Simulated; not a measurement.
# Phonons of MgCo3C (Pm-3m) against volume

Does MgCo3C (Pm-3m) expand much on heating, by its phonons?

Program: an electronic-structure code. Level of theory: DFT PBEsol, scalar-relativistic, plane waves, PAW; PAW set soft_1. Results are calculated unless marked as measured.

**1. The structure**

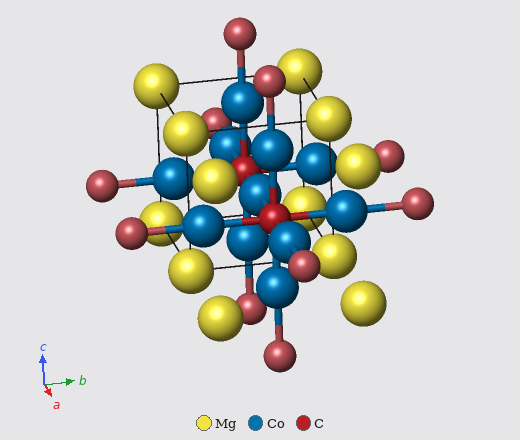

The starting structure, seen slightly off an axis (magnesium yellow, cobalt blue, carbon red). 2×1×1 cells are drawn. Some periodic images of atoms are drawn too.

**2. Response at finite wavevector**

The cell comes from relaxations at this level that are not shown. Stability and thermal properties need the whole zone. Linear response on a 2×2×2 q mesh gives force constants as far as a supercell of that size would.

The input, input.yaml:

```yaml
crystal:
  lattice:
    - [3.7277790564, 0.0, 0.0]
    - [0.0, 3.7277790564, 0.0]
    - [0.0, 0.0, 3.7277790564]
  atoms:
    - { symbol: Mg, position: [0.0, 0.0, 0.0] }
    - { symbol: Co, position: [0.0, 0.5, 0.5], spin: 0.38 }
    - { symbol: Co, position: [0.5, 0.0, 0.5], spin: 0.38 }
    - { symbol: Co, position: [0.5, 0.5, 0.0], spin: 0.38 }
    - { symbol: C, position: [0.5, 0.5, 0.5] }
kpoints:
  mp_grid: { grid: [12, 12, 12] }
hamiltonian:
  xc: pbesol
  pseudopotentials: { kind: paw, paw: { folder: soft_1 }, xc_functional: pbe }
scf:
  occupations: { method: gaussian, width: 0.15 }
output:
  eigenvalues: true
  populations: true
magnetization:
  spin_polarized: true
phonons:
  method: dfpt
  qmesh: [2, 2, 2]
  temperatures: { t_max: 1000, t_step: 50 }
  qpath:
    path:
      - [[0.0, 0.0, 0.0], [0.0, 0.5, 0.0], [0.5, 0.5, 0.0], [0.0, 0.0, 0.0], [0.5, 0.5, 0.5], [0.0, 0.5, 0.0]]
      - [[0.5, 0.5, 0.5], [0.5, 0.5, 0.0]]
    npoints: 10
```

On the command line:

```console
$ dft run input.yaml --threads 4 --pin off --max-ram 10240MiB --backend cpu --events-out ev --progress --plain --runs-dir out
```

Numbers of over 12 decimals in the logs are rounded to 6 here.

What it wrote:

```text
Engine: dft, aarch64-unknown-linux-gnu
Pseudopotentials: kind: paw
Pseudopotential: Mg, paw, valence charge 10, recommended cutoff 420 eV (normal), soft_1/Mg.paw
Pseudopotential: Co, paw, valence charge 17, recommended cutoff 420 eV (normal), soft_1/Co.paw
Pseudopotential: C, paw, valence charge 4, recommended cutoff 420 eV (normal), soft_1/C.paw
Functional definition: PBEsol
  exchange = pbesol_x
  correlation = pbesol_c
Crystal: 5 atoms, lattice volume = 51.802 Å³
Basis set: ecut = 420 eV, 1021 PW (Γ), exchange–correlation on 50×50×50 points (8 copies of the dense FFT grid, shifted against one another)
Bands: 40, of which v1, the nominal top of the filled ones, is band 33 counted from 1 (32 counted from 0)
Symmetry: 48 space group operations
Space group: Pm-3m (ITA 221), of the structure as read, at distance tolerance 3.7e-5 Å
Magnetic group: BNS 221.92 (UNI 1594), of the structure as read, at distance tolerance 3.7e-5 Å
k-points: 84 of 1728
Non-local potential: Mg, projectors of the file, l = 0: 3, l = 1: 2, l = 2: 1
Non-local potential: Co, projectors of the file, l = 0: 3, l = 1: 2, l = 2: 3, l = 3: 1
Non-local potential: C, projectors of the file, l = 0: 2, l = 1: 2, l = 2: 1
PAW form: soft (Blöchl's): semilocal exchange-correlation on the pseudo side does not see the compensation charge
PAW frozen core: Mg, regenerated for the run's functional, and the local potential with it (the file was generated under x = pbe(κ = 0.804, μ = 0.219515), c = pbe(β = 0.066725))
PAW frozen core: Co, regenerated for the run's functional, and the local potential with it (the file was generated under x = pbe(κ = 0.804, μ = 0.219515), c = pbe(β = 0.066725))
PAW frozen core: C, regenerated for the run's functional, and the local potential with it (the file was generated under x = pbe(κ = 0.804, μ = 0.219515), c = pbe(β = 0.066725))
PAW one-centre angular grid: Mg, 110 points (default); XC on 64 Gauss nodes
PAW one-centre angular grid: Co, 590 points (default); XC on 64 Gauss nodes
PAW one-centre angular grid: C, 110 points (default); XC on 64 Gauss nodes
Initial density: superposition of atomic densities (chi_scale 0.1, normalization cell, long waves kept (reshape's long-wave potential 0.01 eV rms))
Starting moments: Σ|m| = 1.14 μB on 3 of 5 sites
Initial wavefunctions: pseudopotential atomic-orbital guess
Functional: x = pbesol(κ = 0.804, μ = 0.123457), c = pbesol(β = 0.046)
SCF 1 converged in 13 iterations: F = -17438.273050 eV  dr2 = 4.97e-9
  greatest PAW one-centre occupation: 1.001 electrons in one spin orbital (limit 2), on the Co atom at site 2 (counted from 0), in its partial waves of l = 1
a single point of the input's cell can leave the moments in the input for a lower state (scf.lower_state_search): this run first made a single point of its cell. This run's own SCFs start from the density of the state that the single point found, with the moments in the input. The single point stayed on the moments in the input.
Initial density: read from a saved state, or passed on in memory by an earlier SCF of this step, an earlier step, the calling program or the single point that the run made first
Stability of the state it starts from, as read at its close in the collinear treatment: not read negative (Ritz values of 1 − χ₀K, real part plus size of imaginary part, from 0.78 to 0.88, by its mixing steps under the symmetry group of the SCF that read it); its run was given moments
Starting moments: Σ|m| = 1.14 μB on 3 of 5 sites; this step starts from the density that it was given
iter 1 solved again at ethr=8.50e-8 eV; its pass at ethr=3.10e-3 eV (dr2=5.53e-5 eV) is discarded
SCF iter   1: F=—  HF=-17438.273048 eV  |F-HF|=—  |Δ(HF+E_count)|=         —  Δρ=5.48e-7 (↑5.48e-7 ↓4.61e-7)  dr2=3.52e-10  dr2_m=4.05e-12  M=0.984 μB ∫|m|=1.251 μB  β_m=0.65  ethr=8.50e-8  ⟨swp⟩=3.0  Hψ=41469  notcnv=0
eigensolver tolerance schedule: the retry pair's looser diagonalisation over-reported the residual by 157006.90 of it (diagonalisation noise at an unbounded share of the residual, at the tolerance the schedule requests for it); recorded, not acted on — ethr = c·dr2/N_el stays at c = 1.0e-1
preconditioner: auto → none  [metal: Δε(μ)=0.004 eV  Ē_g=7.167 eV  σ=0.150 eV  W_gap=0.01  n_scr=6 (ndim 8)  ℏωp=29.6 eV  f_vac=0.000  D(μ)=3.15/eV (n_scr^D=26)]
SCF iter   2: F=—  HF=-17438.273050 eV  |F-HF|=—  |Δ(HF+E_count)|=   1.31e-6  Δρ=7.38e-7 (↑7.37e-7 ↓7.38e-7)  dr2=1.21e-9  dr2_m=2.09e-13  M=0.984 μB ∫|m|=1.251 μB  β_m=0.30  ethr=1.00e-12  ⟨swp⟩=4.1  Hψ=20504  notcnv=0
SCF iter   3: F=—  HF=-17438.273050 eV  |F-HF|=—  |Δ(HF+E_count)|=  2.04e-10  Δρ=5.27e-7 (↑5.09e-7 ↓5.27e-7)  dr2=4.10e-10  dr2_m=1.27e-13  M=0.984 μB ∫|m|=1.251 μB  β_m=0.65  ethr=1.00e-12  ⟨swp⟩=2.0  Hψ=7419  notcnv=0
SCF iter   4: F=—  HF=-17438.273050 eV  |F-HF|=—  |Δ(HF+E_count)|=  7.28e-11  Δρ=3.14e-7 (↑3.14e-7 ↓2.27e-7)  dr2=1.10e-10  dr2_m=1.65e-12  M=0.984 μB ∫|m|=1.251 μB  β_m=0.56  ethr=1.00e-12  ⟨swp⟩=2.0  Hψ=9218  notcnv=0
SCF iter   5: F=—  HF=-17438.273050 eV  |F-HF|=—  |Δ(HF+E_count)|=  5.46e-11  Δρ=3.43e-7 (↑3.34e-7 ↓3.43e-7)  dr2=1.55e-10  dr2_m=4.93e-14  M=0.984 μB ∫|m|=1.251 μB  β_m=0.54  ethr=1.00e-12  ⟨swp⟩=2.0  Hψ=9053  notcnv=0
SCF iter   6: F=—  HF=-17438.273050 eV  |F-HF|=—  |Δ(HF+E_count)|=  1.09e-11  Δρ=1.27e-7 (↑1.00e-7 ↓1.27e-7)  dr2=1.78e-11  dr2_m=1.28e-13  M=0.984 μB ∫|m|=1.251 μB  β_m=0.77  ethr=1.00e-12  ⟨swp⟩=1.0  Hψ=6724  notcnv=0
SCF iter   7: F=—  HF=-17438.273050 eV  |F-HF|=—  |Δ(HF+E_count)|=  7.28e-12  Δρ=6.56e-8 (↑6.09e-8 ↓6.56e-8)  dr2=5.33e-12  dr2_m=3.45e-15  M=0.984 μB ∫|m|=1.251 μB  β_m=0.83  ethr=1.00e-12  ⟨swp⟩=1.0  Hψ=6720  notcnv=0
SCF iter   8: F=-17438.273050 eV  HF=-17438.273050 eV  |F-HF|=1.09e-11  |Δ(HF+E_count)|=    0.00e0  Δρ=2.17e-8 (↑2.00e-8 ↓2.17e-8)  dr2=6.27e-13  dr2_m=4.01e-16  M=0.984 μB ∫|m|=1.251 μB  ethr=1.00e-12  ⟨swp⟩=4.0  Hψ=27923  notcnv=0
SCF 2 converged in 8 iterations: F = -17438.273050 eV  dr2 = 6.27e-13
  greatest PAW one-centre occupation: 1.001 electrons in one spin orbital (limit 2), on the Co atom at site 3 (counted from 0), in its partial waves of l = 1
iter 1 solved again at ethr=1.83e-7 eV; its pass at ethr=3.10e-3 eV (dr2=1.19e-4 eV) is discarded
SCF iter   1: F=—  HF=-17438.273051 eV  |F-HF|=—  |Δ(HF+E_count)|=         —  Δρ=1.34e-6 (↑1.34e-6 ↓1.33e-6)  dr2=2.54e-9  dr2_m=8.07e-13  M=0.984 μB ∫|m|=1.251 μB  β_m=0.30  ethr=1.83e-7  ⟨swp⟩=3.0  Hψ=40450  notcnv=0
eigensolver tolerance schedule: the retry pair's looser diagonalisation over-reported the residual by 46859.54 of it (diagonalisation noise at an unbounded share of the residual, at the tolerance the schedule requests for it); recorded, not acted on — ethr = c·dr2/N_el stays at c = 1.0e-1
preconditioner: auto → Kerker (q_TF=auto, 2.833 Å⁻¹)  [metal: Δε(μ)=0.004 eV  Ē_g=7.167 eV  σ=0.150 eV  W_gap=0.01  n_scr=18 (ndim 8)  ℏωp=29.6 eV  f_vac=0.000  D(μ)=3.15/eV (n_scr^D=26)]
spin=Collinear: Kerker preconditioning applied to the charge; magnetization (m = ρ↑ − ρ↓) channel mixes plain (no charge-response kernel on spin).
SCF iter   2: F=—  HF=-17438.273050 eV  |F-HF|=—  |Δ(HF+E_count)|=   1.23e-6  Δρ=1.13e-6 (↑1.13e-6 ↓1.08e-6)  dr2=1.56e-9  dr2_m=4.54e-13  M=0.984 μB ∫|m|=1.251 μB  β_m=0.23  ethr=3.91e-12  ⟨swp⟩=3.4  Hψ=18313  notcnv=0
SCF iter   3: F=—  HF=-17438.273050 eV  |F-HF|=—  |Δ(HF+E_count)|=  1.71e-10  Δρ=5.18e-7 (↑5.18e-7 ↓4.97e-7)  dr2=3.36e-10  dr2_m=6.48e-14  M=0.984 μB ∫|m|=1.251 μB  β_m=0.32  ethr=2.39e-12  ⟨swp⟩=1.0  Hψ=6726  notcnv=0
SCF iter   4: F=—  HF=-17438.273050 eV  |F-HF|=—  |Δ(HF+E_count)|=  3.64e-11  Δρ=2.52e-7 (↑2.52e-7 ↓2.45e-7)  dr2=8.42e-11  dr2_m=1.24e-14  M=0.984 μB ∫|m|=1.251 μB  β_m=0.29  ethr=1.00e-12  ⟨swp⟩=1.0  Hψ=6720  notcnv=0
SCF iter   5: F=—  HF=-17438.273050 eV  |F-HF|=—  |Δ(HF+E_count)|=  3.64e-12  Δρ=1.53e-7 (↑1.53e-7 ↓1.51e-7)  dr2=3.30e-11  dr2_m=6.50e-15  M=0.984 μB ∫|m|=1.251 μB  β_m=0.64  ethr=1.00e-12  ⟨swp⟩=1.0  Hψ=6720  notcnv=0
SCF iter   6: F=—  HF=-17438.273050 eV  |F-HF|=—  |Δ(HF+E_count)|=  3.64e-12  Δρ=1.32e-7 (↑1.32e-7 ↓1.30e-7)  dr2=2.44e-11  dr2_m=5.97e-15  M=0.984 μB ∫|m|=1.251 μB  β_m=0.44  ethr=1.00e-12  ⟨swp⟩=1.0  Hψ=6720  notcnv=0
SCF iter   7: F=—  HF=-17438.273050 eV  |F-HF|=—  |Δ(HF+E_count)|=  3.64e-12  Δρ=1.18e-7 (↑1.18e-7 ↓1.17e-7)  dr2=1.97e-11  dr2_m=5.33e-15  M=0.984 μB ∫|m|=1.251 μB  β_m=0.25  ethr=1.00e-12  ⟨swp⟩=1.0  Hψ=6720  notcnv=0
SCF iter   8: F=—  HF=-17438.273050 eV  |F-HF|=—  |Δ(HF+E_count)|=  3.64e-12  Δρ=8.73e-8 (↑8.73e-8 ↓8.68e-8)  dr2=1.08e-11  dr2_m=3.53e-15  M=0.984 μB ∫|m|=1.251 μB  β_m=0.14  ethr=1.00e-12  ⟨swp⟩=1.0  Hψ=6720  notcnv=0
SCF iter   9: F=-17438.273050 eV  HF=-17438.273050 eV  |F-HF|=7.28e-12  |Δ(HF+E_count)|=  3.64e-12  Δρ=5.46e-8 (↑5.42e-8 ↓5.46e-8)  dr2=4.17e-12  dr2_m=1.85e-15  M=0.984 μB ∫|m|=1.251 μB  ethr=1.00e-12  ⟨swp⟩=2.0  Hψ=9692  notcnv=0
SCF 3 converged in 9 iterations: F = -17438.273050 eV  dr2 = 4.17e-12
phonons: the bands overlap, so this run is a metal and interpolates without the dipole-dipole term. If the crystal is really an insulator or semiconductor, its LO-TO splitting is missing
NSCF: frozen V_eff on 84 k-points
NSCF: frozen V_eff on 343 k-points
DFPT response loops at q = (0, 0, 0) (fractional): preconditioner auto → Kerker (q_TF=auto, 2.833 Å⁻¹) (partly filled bands, converged f_vac=0.000); β = 1.00, the filter's whole step (`scf.mixing.beta` (0.30) is not read by the response loops under this deck's `scf.mixing.preconditioner`; to damp them name `kerker` or `kerker_dos`, under which they read `scf.mixing.beta`, and type it under 1.00, their step now; both keys bind the ground state too); Broyden in place of MSR1
NSCF: frozen V_eff on 686 k-points
DFPT response loops at q = (0, 0, -0.5) (fractional): mixed as the last ones told, above
NSCF: frozen V_eff on 686 k-points
DFPT response loops at q = (0, -0.5, -0.5) (fractional): mixed as the last ones told, above
NSCF: frozen V_eff on 686 k-points
DFPT response loops at q = (-0.5, -0.5, -0.5) (fractional): mixed as the last ones told, above
SCF converged after 8 iterations
Magnetization: 0.9844 μB (32.9922 up, 32.0078 down)
Absolute magnetization: 1.2508 μB (∫|ρ↑−ρ↓|, with the PAW one-centre terms)
Spin contamination: 0.0123 ħ² per cell (⟨S²⟩ above its minimum at these occupations)
Per-site moments (μB) at R_I (Å): [(-0.019963, 1.087324), (0.349681, 0.768854), (0.349681, 0.768854), (0.349681, 0.768854), (-0.031703, 0.768854)]
Free energy (F): -17438.273050 eV
Harris-Foulkes:  -17438.273050 eV  (|F-HF|=1.09e-11)
Internal energy: -17438.237626 eV  (E = F + TS)
E sigma→0 (E₀):  -17438.255338 eV
Entropy (-TS):   -0.035423 eV (-7.085 meV/atom)
Fermi energy:    15.520249 eV
--- Per-component energies (eV) ---
  E_band       = -1100.522013
  E_kinetic    = 1044.623574
  E_local      = -10442.816902  (includes V_loc(G=0)·N_el)
  E_nonlocal   = 1535.840171
  E_hartree    = 4469.457052
  E_xc         = -351.710618
  E_vxc        = -452.067379  (∫ρ·V_xc dr)
  E_paw        = -5009.510011  (= ΣΔE_a)
  E_vpaw       = -1725.015449  (= ΣTr[D̂ρ^β])
  E_aug_tail   = -0.000231  (compensation charges beyond the density's cutoff)
  E_ewald      = -8684.765883
  E_core_change = 0.645222  (= ΣΔE_core)
  E_smearing   = -0.035423  (= −TS)
  E_closure    = -0.000000  (closes the sum)
  Σ components = -17438.273050   (vs F -17438.273050, Δ=0.00e0)
--- Band table (eV; the first three rows and the last of 168) ---
  k-point 0 ↑: bands = [... 29 lower, 14.6215, 14.6215, 15.3587, 15.3587, 15.3587, 15.5399, 20.0802, 21.2846, ... 3 higher]
  k-point 1 ↑: bands = [... 29 lower, 14.6248, 14.6248, 15.3588, 15.4065, 15.4065, 15.5099, 20.1074, 20.8037, ... 3 higher]
  k-point 2 ↑: bands = [... 29 lower, 14.6283, 14.6283, 15.3589, 15.4211, 15.5484, 15.5484, 20.1892, 20.4033, ... 3 higher]
  k-point 83 ↓: bands = [... 29 lower, 14.6961, 15.2608, 15.2608, 15.8731, 15.8731, 15.8731, 17.9421, 17.9421, ... 3 higher]
--- Phonons (Γ-DFPT): 4 representative perturbations + reference (Σ response iterations 12) ---
  ASR residual: 2.999e-5 → 0.000e0 eV/Å²; symmetrization residual: 1.649e-6 eV/Å²
  ASR residual per site (eV/Å²): 3.00e-5 1.32e-5 1.32e-5 1.32e-5 1.30e-5
  Γ frequencies (cm⁻¹): 0.00 0.00 0.00 166.34 166.34 166.34 209.55 209.55 209.55 319.55 319.55 319.55 617.68 617.68 617.68
--- Phonons (arbitrary-q DFPT): 4 irreducible q on the 2×2×2 mesh ---
  q = [0.0000, 0.0000, 0.0000] (star 1, of the zone-centre solve; hermiticity 1.61e-7, symmetrization 1.63e-12): -0.00 -0.00 0.00 166.34 166.34 166.34 209.55 209.55 209.55 319.55 319.55 319.55 617.68 617.68 617.68
  q = [0.0000, 0.0000, -0.5000] (star 3, 9 solved perturbations in 2646 linear systems a pass and spin channel, the states on 343 of 1728 k-point pairs; hermiticity 1.83e-7, symmetrization 1.12e-11): 136.40 136.40 160.44 160.44 181.18 201.27 203.99 203.99 295.82 311.58 311.58 321.96 614.15 614.15 744.84
  q = [0.0000, -0.5000, -0.5000] (star 3, 9 solved perturbations in 2646 linear systems a pass and spin channel, the states on 343 of 1728 k-point pairs; hermiticity 1.48e-7, symmetrization 1.12e-11): 147.88 154.79 154.79 175.28 192.42 192.42 209.98 278.87 296.40 312.21 312.21 369.05 611.68 747.62 747.62
  q = [-0.5000, -0.5000, -0.5000] (star 1, 4 solved perturbations in 931 linear systems a pass and spin channel, the states on 343 of 1728 k-point pairs; hermiticity 5.15e-8, symmetrization 1.09e-11): 144.59 144.59 144.59 150.17 150.17 150.17 283.88 283.88 324.92 324.92 324.92 403.70 756.70 756.70 756.70
  sum rule: each row above includes the acoustic sum rule's correction from the zone centre's row sums; it moved no ω² by more than (0.58 cm⁻¹)²
  mesh force constants: q→R imaginary residual 5.13e-18; ASR residual 2.999e-5 → 0.000e0 eV/Å²; symmetrization residual 1.776e-14 eV/Å²
  interpolated dispersion: 62 rows × 15 modes
  density of states and harmonic sums: on the 18×18×18 q-mesh, interpolated from the force constants of a 2×2×2 supercell (no non-analytic term)
  largest difference from the sums on the solved wave vectors: F 4.80e-2 eV, S 8.03e-5 and C_V 3.22e-5 eV/K
  zero-point energy: 0.294932 eV/cell   skipped modes (ω ≤ 0): 3   left out of the sums: 3.43e-5 of the cell's modes: C_V's classical limit lies that fraction below 3 k_B per atom; for a crystal, a wire or a layer, F and S can be off by more, and a phonons.interpolated_qmesh denser along its periods is the remedy for the sampling
--- Löwdin populations: 5 sites ---
  site symbol       q [e]    m [muB]
     0     Mg      8.9388    -0.0108
     1     Co     16.7179     0.3695
     2     Co     16.7179     0.3695
     3     Co     16.7179     0.3695
     4      C      5.0052    -0.0527
  spilling = 0.013882 (of n_electrons = 65.000000)
```

Wall time 14 min (4 threads of Arm Neoverse V2, shared host); peak memory 3.7 GiB; 53 min of CPU time.

Numbers from this step:

```
magnetization                                           : 0.9844 μB
absolute magnetization                                  : 1.251 μB
site moments                                            : -0.01996, 0.3497, 0.3497, 0.3497, -0.03170 μB
volume per atom                                         : 10.36 Å³
gap on the k-mesh                                       : 0 eV
sum-rule residual before enforcement                    : 3.00e-5 eV/Å²
lowest frequency on the path                            : 0 cm⁻¹
point group                                             : m-3m
highest frequency on the path or at a solved wavevector : 756.7 cm⁻¹
mean frequency                                          : 317.2 cm⁻¹
Debye temperature (second moment)                       : 691 K
logarithmic mean frequency                              : 269.7 cm⁻¹
highest optical mode at the zone centre (no LO-TO term) : 617.7 cm⁻¹
lowest optical zone-centre mode                         : 166.3 cm⁻¹
lowest mode on the q mesh (acoustic modes at Γ apart)   : 136.4 cm⁻¹
zero-point energy per atom                              : 58.99 meV
```

Frequencies (cm⁻¹) solved at each irreducible wavevector; negative means imaginary. Frequencies by wavevector, by row:

```csv
q in reciprocal lattice units,star,mode 1,mode 2,mode 3,mode 4,mode 13,mode 14,mode 15
0 0 0,1,0,0,0,166.3,617.7,617.7,617.7
0 0 -0.5,3,136.4,136.4,160.4,160.4,614.1,614.1,744.8
0 -0.5 -0.5,3,147.9,154.8,154.8,175.3,611.7,747.6,747.6
-0.5 -0.5 -0.5,1,144.6,144.6,144.6,150.2,756.7,756.7,756.7
```

Symmetry leaves 4 wavevectors to solve. The lowest mode among them, the acoustic zeros apart, lies at q = (0, 0, -0.5) and is real, 136 cm⁻¹.

**3. Relaxing at another volume, volume ratio 0.97**

The volume is scaled by 0.97 and held; symmetry leaves nothing to relax, so this is a single point. The modes can then be followed against volume.

input.yaml, the sections that differ from step 2:

```yaml
crystal:
  lattice:
    - [3.6901221479, 0.0, 0.0]
    - [0.0, 3.6901221479, 0.0]
    - [0.0, 0.0, 3.6901221479]
  atoms:
    - { symbol: Mg, position: [0.0, 0.0, 0.0] }
    - { symbol: Co, position: [0.0, 0.5, 0.5], spin: 0.38 }
    - { symbol: Co, position: [0.5, 0.0, 0.5], spin: 0.38 }
    - { symbol: Co, position: [0.5, 0.5, 0.0], spin: 0.38 }
    - { symbol: C, position: [0.5, 0.5, 0.5] }
output:
  forces: true
  stress: true
  eigenvalues: true
  populations: true
# kpoints, hamiltonian, scf, magnetization: as in step 2
# phonons: removed
```

What it wrote:

```text
[...]
Crystal: 5 atoms, lattice volume = 50.248 Å³
Basis set: ecut = 420 eV, 1021 PW (Γ), exchange–correlation on 50×50×50 points (8 copies of the dense FFT grid, shifted against one another)
Bands: 40, of which v1, the nominal top of the filled ones, is band 33 counted from 1 (32 counted from 0)
Symmetry: 48 space group operations
[...]
k-point 83 ↓: bands = [... 29 lower, 15.2479, 15.8288, 15.8288, 16.4615, 16.4615, 16.4615, 18.6374, 18.6374, ... 3 higher]
--- Löwdin populations: 5 sites ---
  site symbol       q [e]    m [muB]
     0     Mg      8.9341    -0.0095
     1     Co     16.7229     0.3506
     2     Co     16.7229     0.3506
     3     Co     16.7229     0.3506
     4      C      4.9999    -0.0490
  spilling = 0.013805 (of n_electrons = 65.000000)
[key lines of the parts left out:]
SCF converged after 13 iterations
Magnetization: 0.9377 μB (32.9688 up, 32.0312 down)
Free energy (F): -17438.239816 eV
Fermi energy:    16.104081 eV
P = ⅓ Tr σ = 7.0435 GPa (70.435 kbar)
```

Elapsed: 7.5 s, on 4 threads; peak memory 0.57 GiB; 28 s of CPU time.

Numbers from this step:

```
magnetization          : 0.9377 μB
absolute magnetization : 1.182 μB
site moments           : -0.01829, 0.3307, 0.3307, 0.3307, -0.02928 μB
pressure               : 7.044 GPa
volume per atom        : 10.05 Å³
```

The cell carries a net spin moment of 0.94 μB and an absolute one of 1.18 μB.

(Continued in part 2 of 2.)

[Logs are printed without paths, hosts, clocks, repeated set-up lines and the standing remarks that a program may print on its own settings, such as how far it seeks lower states.]

[Hosts, paths, dates, database ids (printed as entryN), source tags and the programs' standing remarks are cut or masked in the printed files.]
